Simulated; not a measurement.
**GaP: a line through a two-coordinate scan**

One line of a two-coordinate grid on GaP (P6_3mc, No. 186; 4 atoms in the cell): equal normal strain along x, y and z is varied, at amplitude of mode 4 (77 cm⁻¹) = −0.114 Å.

Computed with an electronic-structure code (DFT PBE, scalar-relativistic, plane waves, PAW, unless a step's input says otherwise).

### Step 1. Starting point

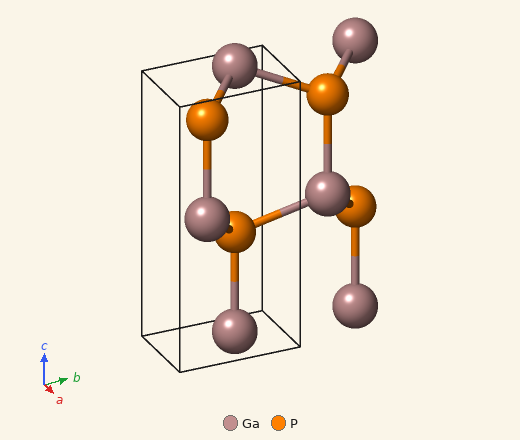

The starting structure, seen slightly off an axis (gallium pink, phosphorus orange). 1×2×1 cells are drawn. Atoms on the faces are drawn again on the opposite ones.

Coordinates:

```
Ga P
1.0
     3.88149    0.00000    0.00000
    -1.94075    3.36147    0.00000
     0.00000    0.00000    6.39427
Ga P
2 2
Direct
  0.66667 0.33333 0.49995
  0.33333 0.66667 0.99995
  0.66667 0.33333 0.87405
  0.33333 0.66667 0.37405
```

It goes back to an entry of the Materials Project, which need not be the stable form.

This cell was relaxed beforehand with the same method: volume 20.86 Å³/atom, gap on the mesh 1.29 eV.

### Step 2. What is varied

The energy is mapped over a normal mode and a strain (zone-centre modes of the cell shown) (x along [1 0 0], y along [1 2 0], z along [0 0 1] of the conventional cell).

The axes are (1) amplitude of mode 4 (77 cm⁻¹), largest displacement in the unstrained cell: 7 values from −0.171 Å; (2) equal normal strain along x, y and z: 7 values from −2.50 %.

Nothing else is relaxed (the pattern is fixed in fractional coordinates). Energies count from the relaxed high-symmetry cell. Points are written as (first, second).

The modes come from a phonon run on the reference cell, made beforehand.

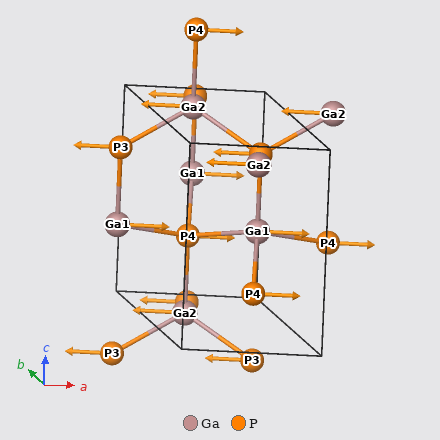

The reference structure; orange arrows give the pattern of the mode.

The patterns, per unit of each coordinate (Å):

| atom | x1 | y1 | z1 |
| --- | --- | --- | --- |
| Ga1 | 1.000 | 0.000 | 0.000 |
| Ga2 | -1.000 | 0.000 | 0.000 |
| P3 | -0.895 | 0.000 | 0.000 |
| P4 | 0.895 | 0.000 | 0.000 |

### Step 3. Grid point (−0.114 Å, −2.50 %)

Input file input.yaml:

```yaml
crystal:
  lattice:
    - [3.7844538508, 0.0, 0.0]
    - [-1.8922269254, 3.2774331743, 0.0]
    - [0.0, 0.0, 6.234408651]
  atoms:
    - { symbol: Ga, position: [0.6372965107, 0.3333333333, 0.4999502686] }
    - { symbol: Ga, position: [0.3627034893, 0.6666666667, 0.9999502686] }
    - { symbol: P, position: [0.6929482174, 0.3333333333, 0.8740497314] }
    - { symbol: P, position: [0.3070517826, 0.6666666667, 0.3740497314] }
basis:
  ecutwfc: 420
kpoints:
  mp_grid: { grid: [9, 9, 4] }
hamiltonian:
  xc: pbe
  pseudopotentials: { kind: paw, paw: { folder: soft_1 } }
scf:
  occupations: { method: gaussian, width: 0.05 }
output:
  forces: true
  stress: true
  eigenvalues: true
```

Started as:

```console
dft run input.yaml --threads 1 --pin off --max-ram 2048MiB --backend cpu --events-out ev --progress --plain --runs-dir out
```

Standard output, cut to the lines that bear on the results:

```text
Warning: RAYON_NUM_THREADS=1 ignored (pool sized by the plan → 1); use --threads N
[...]
Pseudopotentials: kind: paw
Pseudopotential: Ga, paw, valence charge 13, recommended cutoff 420 eV (normal), <dir>
Pseudopotential: P, paw, valence charge 5, recommended cutoff 420 eV (normal), <dir>
Functional definition: PBE
[...]
Crystal: 4 atoms, lattice volume = 77.327 Å³
Basis set: ecut = 420 eV, 1521 PW (Γ), exchange–correlation on 54×54×90 points (8 copies of the dense FFT grid, shifted against one another)
Bands: 22, of which v1, the nominal top of the filled ones, is band 18 counted from 1 (17 counted from 0)
Symmetry: 2 space group operations
Space group: P21 (ITA 4), of the structure as read, at distance tolerance 4.3e-5 Å
k-points: 123 of 324 (time reversal used)
[...]
SCF iter   1: F=—  HF=-9079.276936 eV  |F-HF|=—  |Δ(HF+E_count)|=         —  Δρ=4.81e-2  dr2=1.48e0  ethr=3.10e-3  ⟨swp⟩=6.9  Hψ=14491  notcnv=0
[...]
SCF iter   8: F=-9078.946435 eV  HF=-9078.946435 eV  |F-HF|=7.95e-8  |Δ(HF+E_count)|=   4.01e-6  Δρ=7.08e-6  dr2=3.59e-8  ethr=2.78e-10  ⟨swp⟩=6.1  Hψ=14929  notcnv=0
[...]
SCF converged after 8 iterations
Free energy (F): -9078.946435 eV
[...]
E sigma→0 (E₀):  -9078.946435 eV
Fermi energy:    8.529687 eV
[...]
--- Forces (eV/Å), atoms counted from 1 ---
  atom   1  Ga     0.17575090    -0.01147691     0.08635743
  atom   2  Ga    -0.17575090     0.01147691     0.08635743
  atom   3  P     -0.02212179    -0.00128959    -0.08637005
  atom   4  P      0.02212179     0.00128959    -0.08637005
[...]
--- Stress (GPa, compression-positive) ---
        6.821885       0.140362       0.000000
        0.140362       6.989448       0.000000
        0.000000       0.000000       6.481070
  P = ⅓ Tr σ = 6.7641 GPa (67.641 kbar)
--- Band table (eV; the first three rows and the last of 123) ---
  k-point 0: bands = ["-7.0495", "-6.9566", "-6.9505", "-6.9459", "-6.9332", "-6.9264", "-6.8551", "-6.8474", "-6.8343", "-6.8233", "-5.1851", "-2.9869", "0.7716", "6.4491", "6.4742", "7.6117", "7.6444", "7.8324", "9.2860", "9.9654", "11.2305", "11.5940"]
[...]
```

Run time: 25 s. Hardware: 1 thread of Intel Xeon Platinum 8259CL at 2.50GHz (Skylake/Cascade Lake), shared host; peak memory 0.54 GiB.

Energy on the map's scale: 145 meV.

### Step 4. The run at (−0.114 Å, −1.67 %)

input.yaml, as its differences from that of step 3:

```diff
@@ -2,5 +2,5 @@
   lattice:
-    - [3.7844538508, 0.0, 0.0]
-    - [-1.8922269254, 3.2774331743, 0.0]
-    - [0.0, 0.0, 6.234408651]
+    - [3.8166702272, 0.0, 0.0]
+    - [-1.9083351136, 3.3053333746, 0.0]
+    - [0.0, 0.0, 6.2874810529]
   atoms:
```

Started as:

```console
dft run input.yaml --threads 1 --pin off --max-ram 2048MiB --backend cpu --events-out ev --progress --plain --runs-dir out
```

Standard output, cut to the lines that bear on the results:

```text
[...]
SCF converged after 8 iterations
Free energy (F): -9079.014327 eV
[...]
E sigma→0 (E₀):  -9079.014327 eV
Fermi energy:    8.189653 eV
[...]
--- Forces (eV/Å), atoms counted from 1 ---
  atom   1  Ga     0.17655835    -0.01124288     0.07152630
  atom   2  Ga    -0.17655835     0.01124288     0.07152630
  atom   3  P     -0.04078000    -0.00138097    -0.07153890
  atom   4  P      0.04078000     0.00138097    -0.07153890
[...]
--- Stress (GPa, compression-positive) ---
        4.258612       0.185892       0.000000
        0.185892       4.428914       0.000000
        0.000000       0.000000       3.954699
  P = ⅓ Tr σ = 4.2141 GPa (42.141 kbar)
--- Band table (eV; the first three rows and the last of 123) ---
  k-point 0: bands = ["-7.3233", "-7.2401", "-7.2337", "-7.2305", "-7.2185", "-7.2115", "-7.1460", "-7.1385", "-7.1267", "-7.1167", "-5.3178", "-3.2064", "0.5934", "6.1567", "6.1814", "7.2824", "7.3116", "7.4951", "8.8842", "9.4202", "10.9158", "11.2705"]
[...]
```

Run time: 24 s. Hardware: 1 thread of Intel Xeon Platinum 8259CL at 2.50GHz (Skylake/Cascade Lake), shared host; peak memory 0.49 GiB.

On the map this point reads 78 meV.

### Step 5. Grid point (−0.114 Å, −0.83 %)

input.yaml, as its differences from that of step 4:

```diff
@@ -2,5 +2,5 @@
   lattice:
-    - [3.8166702272, 0.0, 0.0]
-    - [-1.9083351136, 3.3053333746, 0.0]
-    - [0.0, 0.0, 6.2874810529]
+    - [3.8492747527, 0.0, 0.0]
+    - [-1.9246373763, 3.333569722, 0.0]
+    - [0.0, 0.0, 6.3411928813]
   atoms:
```

Started as:

```console
dft run input.yaml --threads 1 --pin off --max-ram 2048MiB --backend cpu --events-out ev --progress --plain --runs-dir out
```

Standard output, cut to the lines that bear on the results:

```text
Warning: RAYON_NUM_THREADS=1 ignored (pool sized by the plan → 1); use --threads N
[...]
[... 4 set-up lines as earlier in the session ...]
[...]
Crystal: 4 atoms, lattice volume = 81.369 Å³
Basis set: ecut = 420 eV, 1617 PW (Γ), exchange–correlation on 54×54×90 points (8 copies of the dense FFT grid, shifted against one another)
Bands: 22, of which v1, the nominal top of the filled ones, is band 18 counted from 1 (17 counted from 0)
[... 2 set-up lines as earlier in the session ...]
k-points: 123 of 324 (time reversal used)
[...]
SCF iter   1: F=—  HF=-9079.355293 eV  |F-HF|=—  |Δ(HF+E_count)|=         —  Δρ=4.63e-2  dr2=1.41e0  ethr=3.10e-3  ⟨swp⟩=6.9  Hψ=14438  notcnv=0
[...]
SCF iter   8: F=-9079.053218 eV  HF=-9079.053218 eV  |F-HF|=7.17e-8  |Δ(HF+E_count)|=   4.46e-6  Δρ=6.39e-6  dr2=3.16e-8  ethr=2.78e-10  ⟨swp⟩=6.1  Hψ=14845  notcnv=0
[...]
SCF converged after 8 iterations
Free energy (F): -9079.053218 eV
[...]
E sigma→0 (E₀):  -9079.053218 eV
Fermi energy:    7.827879 eV
[...]
--- Forces (eV/Å), atoms counted from 1 ---
  atom   1  Ga     0.17677235    -0.01101510     0.05761596
  atom   2  Ga    -0.17677235     0.01101510     0.05761596
  atom   3  P     -0.05809789    -0.00146847    -0.05762747
  atom   4  P      0.05809789     0.00146847    -0.05762747
[...]
--- Stress (GPa, compression-positive) ---
        1.948999       0.226843       0.000000
        0.226843       2.120952       0.000000
        0.000000       0.000000       1.681029
  P = ⅓ Tr σ = 1.9170 GPa (19.170 kbar)
--- Band table (eV; the first three rows and the last of 123) ---
[... band rows left out ...]
[...]
```

Run time: 23 s. Hardware: 1 thread of Intel Xeon Platinum 8259CL at 2.50GHz (Skylake/Cascade Lake), shared host; peak memory 0.49 GiB.

Energy on the map's scale: 39 meV.

### Step 6. Changed: xc pbesol, occupations.method fermi_dirac, occupations.width 0.001

input.yaml, as its differences from that of step 5:

```diff
@@ -15,9 +15,9 @@
 hamiltonian:
-  xc: pbe
+  xc: pbesol
   pseudopotentials: { kind: paw, paw: { folder: soft_1 } }
 scf:
-  occupations: { method: gaussian, width: 0.05 }
+  occupations: { method: fermi_dirac, width: 0.001 }
 output:
   forces: true
+  eigenvalues: true
   stress: true
-  eigenvalues: true
```

Started as:

```console
dft run input.yaml --threads 1 --pin off --max-ram 2048MiB --backend cpu --events-out ev --progress --plain --runs-dir out
```

Standard output, cut to the lines that bear on the results:

```text
Warning: <dir> the record states the generating functional pbe (its physics header spells it `PBE`), which answers neither for hamiltonian.xc's functional nor for the pbesol family's — results may be inconsistent (PPs are generated against a specific XC)
[...]
Warning: RAYON_NUM_THREADS=1 ignored (pool sized by the plan → 1); use --threads N
[...]
[... 3 set-up lines as earlier in the session ...]
Functional definition: PBEsol
[...]
Crystal: 4 atoms, lattice volume = 81.369 Å³
Basis set: ecut = 420 eV, 1617 PW (Γ), exchange–correlation on 54×54×90 points (8 copies of the dense FFT grid, shifted against one another)
Bands: 22, of which v1, the nominal top of the filled ones, is band 18 counted from 1 (17 counted from 0)
[... 2 set-up lines as earlier in the session ...]
k-points: 123 of 324 (time reversal used)
[...]
SCF iter   1: F=—  HF=-8968.373068 eV  |F-HF|=—  |Δ(HF+E_count)|=         —  Δρ=4.45e-2  dr2=1.24e0  ethr=3.10e-3  ⟨swp⟩=7.1  Hψ=14609  notcnv=0
[...]
SCF iter   8: F=-8968.059812 eV  HF=-8968.059812 eV  |F-HF|=2.85e-8  |Δ(HF+E_count)|=   1.87e-6  Δρ=4.97e-6  dr2=2.36e-8  ethr=2.78e-10  ⟨swp⟩=6.8  Hψ=13002  notcnv=0
[...]
SCF converged after 8 iterations
Free energy (F): -8968.059812 eV
[...]
E sigma→0 (E₀):  -8968.059812 eV
Fermi energy:    7.691935 eV
[...]
--- Forces (eV/Å), atoms counted from 1 ---
  atom   1  Ga     0.17889730    -0.01057914     0.05079037
  atom   2  Ga    -0.17889730     0.01057914     0.05079037
  atom   3  P     -0.06055868    -0.00094598    -0.05079628
  atom   4  P      0.06055868     0.00094598    -0.05079628
[...]
--- Stress (GPa, compression-positive) ---
       -1.105729       0.222964       0.000000
        0.222964      -0.928129       0.000000
        0.000000       0.000000      -1.358410
  P = ⅓ Tr σ = -1.1308 GPa (-11.308 kbar)
--- Band table (eV; the first three rows and the last of 123) ---
[... band rows left out ...]
[...]
```

It took 21 s on 1 thread of Intel Xeon Platinum 8259CL at 2.50GHz (Skylake/Cascade Lake), shared host; peak memory 0.49 GiB.

| run | ending | energy change | pressure (GPa) | gap (eV) | force (eV/Å) | cycles | time |
| --- | --- | --- | --- | --- | --- | --- | --- |
| step 5 | converged | - | 1.9 | 1.32 | 0.19 | 8 | 23 s |
| variant | converged | not comparable | -1.1 | 1.23 | 0.19 | 8 | 21 s |

After a change of functional the difference of the totals has no physical meaning; the pressure goes from 1.9 to -1.1 GPa and the gap on the mesh goes from 1.32 to 1.23 eV. The smearing changed too.

[end of part 1 of 2]
